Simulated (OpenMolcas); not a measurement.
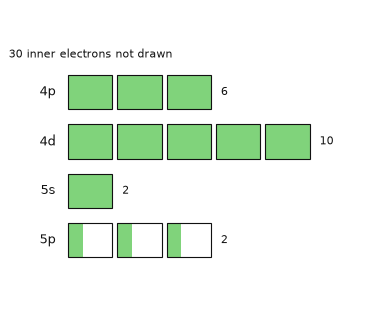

The outer shells of the leading configuration of the lowest level: a box for each of the 2l + 1 orbitals, shaded by the share of the shell that is filled, with the electron count at the right.

## Run report: I³⁺, multiconfigurational calculation

System: I³⁺.
Method: state-averaged MS-RASPT2, IPEA shift 0.25, sigma2 shift 0.3 hartree, closed shells 4d correlated, active space 4 electrons in the shells 5s 5p 5d; RAS3 5d with at most 2 electrons, basis ANO-R2, X2C scalar Hamiltonian, spin-orbit coupling by RASSI with atomic mean-field integrals (OpenMolcas).

### The input
```
&GATEWAY
Coord
1

I 0.0 0.0 0.0
Basis=ANO-R2
Group=XYZ
NoMove
AngMom=0.0 0.0 0.0
AMFI
&SEWARD
&RASSCF
FileOrb=start.orb
Symmetry=1
Spin=3
nActEl=4 0 0
Inactive=14 9
Ras2=1 3
CIRoot=6 6 1
SDav=6
CIMx=300
Iter=120 100
PrWF=0.3
OrbListing=Nothing
MaxOrb=0
Atom
>>> COPY $Project.JobIph JOBPRE
&RASSCF
FileOrb=start.orb
Symmetry=1
Spin=3
nActEl=4 0 2
Inactive=14 9
Ras2=1 3
Ras3=5 0
CIRoot=6 6 1
SDav=211
CIMx=300
Iter=120 100
PrWF=0.3
OrbListing=Nothing
MaxOrb=0
Thrs=2.0e-7 1.0e-1 5.0e-4
Atom
>>> COPY $Project.JobIph JOB001
&RASSCF
FileOrb=start.orb
Symmetry=1
Spin=1
nActEl=4 0 2
Inactive=14 9
Ras2=1 3
Ras3=5 0
CIRoot=12 12 1
SDav=192
CIMx=300
Iter=120 100
PrWF=0.3
OrbListing=Nothing
MaxOrb=0
Thrs=2.0e-7 1.0e-1 5.0e-4
Atom
>>> COPY $Project.JobIph JOB002
&RASSCF
FileOrb=start.orb
Symmetry=2
Spin=5
nActEl=4 0 2
Inactive=14 9
Ras2=1 3
Ras3=5 0
CIRoot=1 1 1
SDav=36
CIMx=300
Iter=120 100
PrWF=0.3
OrbListing=Nothing
MaxOrb=0
Thrs=2.0e-7 1.0e-1 5.0e-4
Atom
>>> COPY $Project.JobIph JOB003
&RASSCF
FileOrb=start.orb
Symmetry=2
Spin=3
nActEl=4 0 2
Inactive=14 9
Ras2=1 3
Ras3=5 0
CIRoot=8 8 1
SDav=174
CIMx=300
Iter=120 100
PrWF=0.3
OrbListing=Nothing
MaxOrb=0
Thrs=2.0e-7 1.0e-1 5.0e-4
Atom
>>> COPY $Project.JobIph JOB004
&RASSCF
FileOrb=start.orb
Symmetry=2
Spin=1
nActEl=4 0 2
Inactive=14 9
Ras2=1 3
Ras3=5 0
CIRoot=8 8 1
SDav=138
CIMx=300
Iter=120 100
PrWF=0.3
OrbListing=Nothing
MaxOrb=0
Thrs=2.0e-7 1.0e-1 5.0e-4
Atom
>>> COPY $Project.JobIph JOB005
&RASSI
NrOfJobIphs=5 6 12 1 8 8
1 2 3 4 5 6
1 2 3 4 5 6 7 8 9 10 11 12
1
1 2 3 4 5 6 7 8
1 2 3 4 5 6 7 8
IphNames
JOB001
JOB002
JOB003
JOB004
JOB005
EJob
SpinOrbit
DIPRint=1.0
SOCoupling=1000.0
Subsets=2
MEES
Property=10
'ANGMOM' 1 'ANGMOM' 2 'ANGMOM' 3 'MLTPL  1' 1 'MLTPL  1' 2 'MLTPL  1' 3
'AMFI' 1 'AMFI' 2 'AMFI' 3 'MLTPL  2' 6
SOProperty=3
'ANGMOM' 1 'ANGMOM' 2 'ANGMOM' 3
>>> COPY JOB001 $Project.JobIph
&CASPT2
Multistate=6 1 2 3 4 5 6
Frozen=9 9
IPEA=0.25
Sig2=0.3
MaxIter=60
WThr=0.0 0.3 0.05
PrWF=0.5
NoMix
>>> COPY JOB002 $Project.JobIph
&CASPT2
Multistate=12 1 2 3 4 5 6 7 8 9 10 11 12
Frozen=9 9
IPEA=0.25
Sig2=0.3
MaxIter=60
WThr=0.0 0.3 0.05
PrWF=0.5
NoMix
>>> COPY JOB003 $Project.JobIph
&CASPT2
Multistate=1 1
Frozen=9 9
IPEA=0.25
Sig2=0.3
MaxIter=60
WThr=0.0 0.3 0.05
PrWF=0.5
NoMix
>>> COPY JOB004 $Project.JobIph
&CASPT2
Multistate=8 1 2 3 4 5 6 7 8
Frozen=9 9
IPEA=0.25
Sig2=0.3
MaxIter=60
WThr=0.0 0.3 0.05
PrWF=0.5
NoMix
>>> COPY JOB005 $Project.JobIph
&CASPT2
Multistate=8 1 2 3 4 5 6 7 8
Frozen=9 9
IPEA=0.25
Sig2=0.3
MaxIter=60
WThr=0.0 0.3 0.05
PrWF=0.5
NoMix
```

The file start.orb holds starting orbitals from an earlier step. A driver script formed the levels outside the program, from RASSI's spin-orbit matrix and the CASPT2 energies (for multi-state variants, the effective Hamiltonian), averaged over the components of each term or state. The log and the time are those of the CASPT2 step.

Command:
```bash
OMP_NUM_THREADS=1 MOLCAS_MEM=1689 MOLCAS_PROJECT=a pymolcas a.inp > a.log  # once for each step of the input, in one work folder
```

### Output (extracts)
```
--- CASPT2 ---
Orbital specifications:
      -----------------------

      Symmetry species                           1   2
                                                ag  au
      Frozen orbitals                            9   9
      Inactive orbitals                          5   0
      Active orbitals                            6   3
      Secondary orbitals                        16  20
      Deleted orbitals                           0   0
      Number of basis functions                 36  32
Type of calculation                        MS-CASPT2
      Fock operator                              state-specific
      IPEA shift                                 0.25
      Real shift                                 0.00
      Imaginary shift                            0.00
      Sigma^2 regularizer                        0.30
      The input orbitals will be transformed to quasi-canonical
Reference energy:       -7110.6959098686
      E2 (Non-variational):      -0.4637009540
      Shift correction:          -0.0000000848
      E2 (Variational):          -0.4637010388
      Total energy:           -7111.1596109074
      Residual norm:              0.0000005977
      Reference weight:           0.94283
      Contributions to the CASPT2 correlation energy
      Active & Virtual Only:         -0.0150338628
      One Inactive Excited:          -0.1171090976
      Two Inactive Excited:          -0.3315579936
Reference energy:       -7110.6959098686
      E2 (Non-variational):      -0.4637022376
      Shift correction:          -0.0000000847
      E2 (Variational):          -0.4637023223
      Total energy:           -7111.1596121909
      Residual norm:              0.0000005983
      Reference weight:           0.94283
      Contributions to the CASPT2 correlation energy
      Active & Virtual Only:         -0.0150341444
      One Inactive Excited:          -0.1171101007
      Two Inactive Excited:          -0.3315579925
::    CASPT2 Root  1     Total energy:  -7111.15961091
::    CASPT2 Root  2     Total energy:  -7111.15961219
::    CASPT2 Root  3     Total energy:  -7111.15961103
::    CASPT2 Root  4     Total energy:  -7110.26204827
::    CASPT2 Root  5     Total energy:  -7110.26205032
::    CASPT2 Root  6     Total energy:  -7110.26203647
::    MS-CASPT2 Root  1     Total energy:  -7111.15992176
::    MS-CASPT2 Root  2     Total energy:  -7111.15992064
::    MS-CASPT2 Root  3     Total energy:  -7111.15992055
::    MS-CASPT2 Root  4     Total energy:  -7110.26174070
::    MS-CASPT2 Root  5     Total energy:  -7110.26173866
::    MS-CASPT2 Root  6     Total energy:  -7110.26172689
--- CASPT2 ---
Orbital specifications:
      -----------------------

      Symmetry species                           1   2
                                                ag  au
      Frozen orbitals                            9   9
      Inactive orbitals                          5   0
      Active orbitals                            6   3
      Secondary orbitals                        16  20
      Deleted orbitals                           0   0
      Number of basis functions                 36  32
Type of calculation                        MS-CASPT2
      Fock operator                              state-specific
      IPEA shift                                 0.25
      Real shift                                 0.00
      Imaginary shift                            0.00
      Sigma^2 regularizer                        0.30
      The input orbitals will be transformed to quasi-canonical
Reference energy:       -7110.6427167806
      E2 (Non-variational):      -0.4743997365
      Shift correction:          -0.0000000926
      E2 (Variational):          -0.4743998291
      Total energy:           -7111.1171166097
      Residual norm:              0.0000008884
      Reference weight:           0.93622
      Contributions to the CASPT2 correlation energy
      Active & Virtual Only:         -0.0249083547
      One Inactive Excited:          -0.1179319729
      Two Inactive Excited:          -0.3315594089
Reference energy:       -7110.6427167806
      E2 (Non-variational):      -0.4744285432
      Shift correction:          -0.0000001174
      E2 (Variational):          -0.4744286606
      Total energy:           -7111.1171454412
      Residual norm:              0.0000009033
      Reference weight:           0.93618
      Contributions to the CASPT2 correlation energy
      Active & Virtual Only:         -0.0249348257
      One Inactive Excited:          -0.1179351517
      Two Inactive Excited:          -0.3315585659
::    CASPT2 Root  1     Total energy:  -7111.11711661
::    CASPT2 Root  2     Total energy:  -7111.11714544
::    CASPT2 Root  3     Total energy:  -7111.11714518
::    CASPT2 Root  4     Total energy:  -7111.11713042
::    CASPT2 Root  5     Total energy:  -7111.11711750
::    CASPT2 Root  6     Total energy:  -7111.04718795
::    CASPT2 Root  7     Total energy:  -7110.23547248
::    CASPT2 Root  8     Total energy:  -7110.23553054
::    CASPT2 Root  9     Total energy:  -7110.23551553
::    CASPT2 Root 10     Total energy:  -7110.23553497
::    CASPT2 Root 11     Total energy:  -7110.23546539
::    CASPT2 Root 12     Total energy:  -7110.12690314
::    MS-CASPT2 Root  1     Total energy:  -7111.11789586
::    MS-CASPT2 Root  2     Total energy:  -7111.11788554
::    MS-CASPT2 Root  3     Total energy:  -7111.11771998
::    MS-CASPT2 Root  4     Total energy:  -7111.11717846
::    MS-CASPT2 Root  5     Total energy:  -7111.11699150
::    MS-CASPT2 Root  6     Total energy:  -7111.04842695
::    MS-CASPT2 Root  7     Total energy:  -7110.23537902
::    MS-CASPT2 Root  8     Total energy:  -7110.23533690
::    MS-CASPT2 Root  9     Total energy:  -7110.23518640
::    MS-CASPT2 Root 10     Total energy:  -7110.23490429
::    MS-CASPT2 Root 11     Total energy:  -7110.23474684
::    MS-CASPT2 Root 12     Total energy:  -7110.12561340
--- CASPT2 ---
Orbital specifications:
      -----------------------

      Symmetry species                           1   2
                                                ag  au
      Frozen orbitals                            9   9
      Inactive orbitals                          5   0
      Active orbitals                            6   3
      Secondary orbitals                        16  20
      Deleted orbitals                           0   0
      Number of basis functions                 36  32
Type of calculation                        SS-CASPT2
      Fock operator                              state-specific
      IPEA shift                                 0.25
      Real shift                                 0.00
      Imaginary shift                            0.00
      Sigma^2 regularizer                        0.30
      The input orbitals will be transformed to quasi-canonical
Reference energy:       -7110.4176675616
      E2 (Non-variational):      -0.4328183404
      Shift correction:          -0.0000000024
      E2 (Variational):          -0.4328183428
      Total energy:           -7110.8504859045
      Residual norm:              0.0000000815
      Reference weight:           0.94858
      Contributions to the CASPT2 correlation energy
      Active & Virtual Only:         -0.0062478273
      One Inactive Excited:          -0.0950942876
      Two Inactive Excited:          -0.3314762255
::    CASPT2 Root  1     Total energy:  -7110.85048590
--- CASPT2 ---
Orbital specifications:
      -----------------------

      Symmetry species                           1   2
                                                ag  au
      Frozen orbitals                            9   9
      Inactive orbitals                          5   0
      Active orbitals                            6   3
      Secondary orbitals                        16  20
      Deleted orbitals                           0   0
      Number of basis functions                 36  32
Type of calculation                        MS-CASPT2
      Fock operator                              state-specific
      IPEA shift                                 0.25
      Real shift                                 0.00
      Imaginary shift                            0.00
      Sigma^2 regularizer                        0.30
      The input orbitals will be transformed to quasi-canonical
Reference energy:       -7110.2920657667
      E2 (Non-variational):      -0.4511119728
      Shift correction:          -0.0000002869
      E2 (Variational):          -0.4511122596
      Total energy:           -7110.7431780263
      Residual norm:              0.0000000993
      Reference weight:           0.94083
      Contributions to the CASPT2 correlation energy
      Active & Virtual Only:         -0.0168859587
      One Inactive Excited:          -0.1030617497
      Two Inactive Excited:          -0.3311642643
Reference energy:       -7110.2920657667
      E2 (Non-variational):      -0.4510649151
      Shift correction:          -0.0000002682
      E2 (Variational):          -0.4510651833
      Total energy:           -7110.7431309500
      Residual norm:              0.0000000965
      Reference weight:           0.94088
      Contributions to the CASPT2 correlation energy
      Active & Virtual Only:         -0.0168688770
      One Inactive Excited:          -0.1030317855
      Two Inactive Excited:          -0.3311642525
::    CASPT2 Root  1     Total energy:  -7110.74317803
::    CASPT2 Root  2     Total energy:  -7110.74313095
::    CASPT2 Root  3     Total energy:  -7110.74315818
::    CASPT2 Root  4     Total energy:  -7110.74321078
::    CASPT2 Root  5     Total energy:  -7110.74322684
::    CASPT2 Root  6     Total energy:  -7110.68298957
::    CASPT2 Root  7     Total energy:  -7110.68302912
::    CASPT2 Root  8     Total energy:  -7110.68299963
::    MS-CASPT2 Root  1     Total energy:  -7110.74333337
::    MS-CASPT2 Root  2     Total energy:  -7110.74326191
::    MS-CASPT2 Root  3     Total energy:  -7110.74324554
::    MS-CASPT2 Root  4     Total energy:  -7110.74308792
::    MS-CASPT2 Root  5     Total energy:  -7110.74297603
::    MS-CASPT2 Root  6     Total energy:  -7110.68302912
::    MS-CASPT2 Root  7     Total energy:  -7110.68299963
::    MS-CASPT2 Root  8     Total energy:  -7110.68298957
--- CASPT2 ---
Orbital specifications:
      -----------------------

      Symmetry species                           1   2
                                                ag  au
      Frozen orbitals                            9   9
      Inactive orbitals                          5   0
      Active orbitals                            6   3
      Secondary orbitals                        16  20
      Deleted orbitals                           0   0
      Number of basis functions                 36  32
Type of calculation                        MS-CASPT2
      Fock operator                              state-specific
      IPEA shift                                 0.25
      Real shift                                 0.00
      Imaginary shift                            0.00
      Sigma^2 regularizer                        0.30
      The input orbitals will be transformed to quasi-canonical
Reference energy:       -7110.1830836878
      E2 (Non-variational):      -0.4659123354
      Shift correction:          -0.0000008288
      E2 (Variational):          -0.4659131642
      Total energy:           -7110.6489968520
      Residual norm:              0.0000006214
      Reference weight:           0.93681
      Contributions to the CASPT2 correlation energy
      Active & Virtual Only:         -0.0204871121
      One Inactive Excited:          -0.1150793512
      Two Inactive Excited:          -0.3303458722
Reference energy:       -7110.1830836878
      E2 (Non-variational):      -0.4659149520
      Shift correction:          -0.0000008239
      E2 (Variational):          -0.4659157759
      Total energy:           -7110.6489994638
      Residual norm:              0.0000006222
      Reference weight:           0.93681
      Contributions to the CASPT2 correlation energy
      Active & Virtual Only:         -0.0204893728
      One Inactive Excited:          -0.1150797033
      Two Inactive Excited:          -0.3303458759
::    CASPT2 Root  1     Total energy:  -7110.64899685
::    CASPT2 Root  2     Total energy:  -7110.64899946
::    CASPT2 Root  3     Total energy:  -7110.64899255
::    CASPT2 Root  4     Total energy:  -7110.64899348
::    CASPT2 Root  5     Total energy:  -7110.64899256
::    CASPT2 Root  6     Total energy:  -7110.55264145
::    CASPT2 Root  7     Total energy:  -7110.55263050
::    CASPT2 Root  8     Total energy:  -7110.55265126
::    MS-CASPT2 Root  1     Total energy:  -7110.64920614
::    MS-CASPT2 Root  2     Total energy:  -7110.64912115
::    MS-CASPT2 Root  3     Total energy:  -7110.64897763
::    MS-CASPT2 Root  4     Total energy:  -7110.64891615
::    MS-CASPT2 Root  5     Total energy:  -7110.64875383
::    MS-CASPT2 Root  6     Total energy:  -7110.55265126
::    MS-CASPT2 Root  7     Total energy:  -7110.55264145
::    MS-CASPT2 Root  8     Total energy:  -7110.55263050
```

### Spin-orbit levels, grouped by J and assigned

```tsv
Configuration	Level	E (cm⁻¹)	LS purity (%)	Landé g
5s² 5p²	³P₀	0	93	–
5s² 5p²	³P₁	5,723	100	1.501
5s² 5p²	³P₂	9,737	78	1.390
5s² 5p²	¹D₂	20,680	78	1.111
5s² 5p²	¹S₀	35,900	93	–
5s 5p³	⁵S°₂	75,830	97	1.987
5s 5p³	³D°₁	98,270	92	0.569
5s 5p³	³D°₂	98,510	89	1.206
5s 5p³	³D°₃	100,700	100	1.334
```

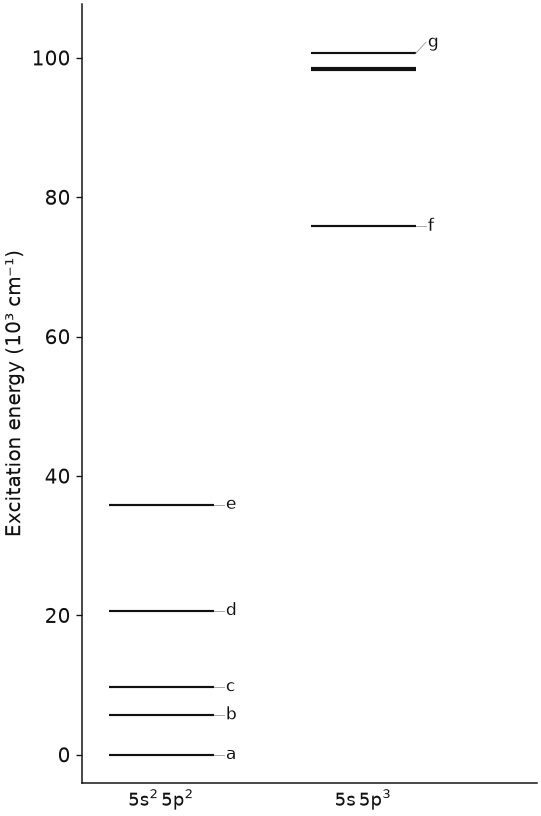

The lowest computed levels of I³⁺, 7 of them lettered. a: 5s² 5p² ³P₀ at 0; b: 5s² 5p² ³P₁ at 5,720 cm⁻¹; c: 5s² 5p² ³P₂ at 9,740 cm⁻¹; d: 5s² 5p² ¹D₂ at 20,700 cm⁻¹; e: 5s² 5p² ¹S₀ at 35,900 cm⁻¹; f: 5s 5p³ ⁵S°₂ at 75,800 cm⁻¹; g: 5s 5p³ ³D°₃ at 101,000 cm⁻¹.

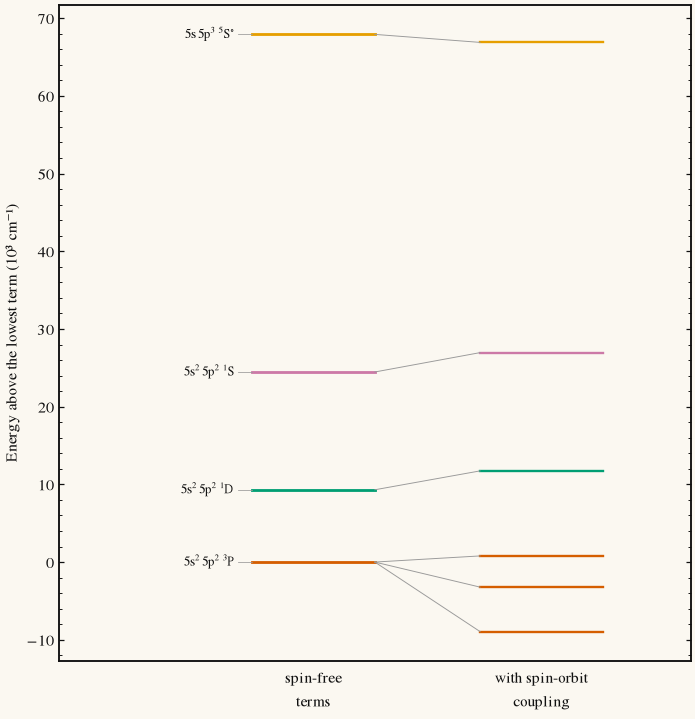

Terms of I³⁺ (iodine, Z = 53) without and with spin-orbit coupling; the J values are left off. 5s² 5p² ³P (at 0) splits over 9,740 cm⁻¹ into J = 0, 1, 2 from the bottom up (normal); 5s² 5p² ¹D (at 9,300 cm⁻¹) gives the one level J = 2; 5s² 5p² ¹S (at 24,500 cm⁻¹) gives the one level J = 0; 5s 5p³ ⁵S° (at 67,900 cm⁻¹) gives the one level J = 2. The ground level lies 8,950 cm⁻¹ below the lowest term.

### Results in brief

| quantity | value |
| --- | --- |
| outcome | converged |
| lowest level | 5s² 5p² ³P₀ |
| first excited level | 5s² 5p² ³P₁, 5,723 cm⁻¹ |
| energy of the lowest spin-free term | −7111.15992 hartree |
| energy of the lowest spin-orbit level | −7111.20069 hartree |
| CASPT2 correlation energy | −0.4640 hartree |
| largest spread among components of a term | 198.0 cm⁻¹ |
| lowest reference weight | 0.925 |
| hardware | 1 CPU thread, shared host |
| wall time | 25 s |

### Notes

The components of ¹D, which symmetry makes degenerate, are split by 198 cm⁻¹ in CASPT2, and those of 3 more by over 50 cm⁻¹. This is an artefact; the levels of such states rest on averages and are uncertain by about as much. Limits: extra active shells serve correlation only, their own levels not computed; only configurations of the active space are included.
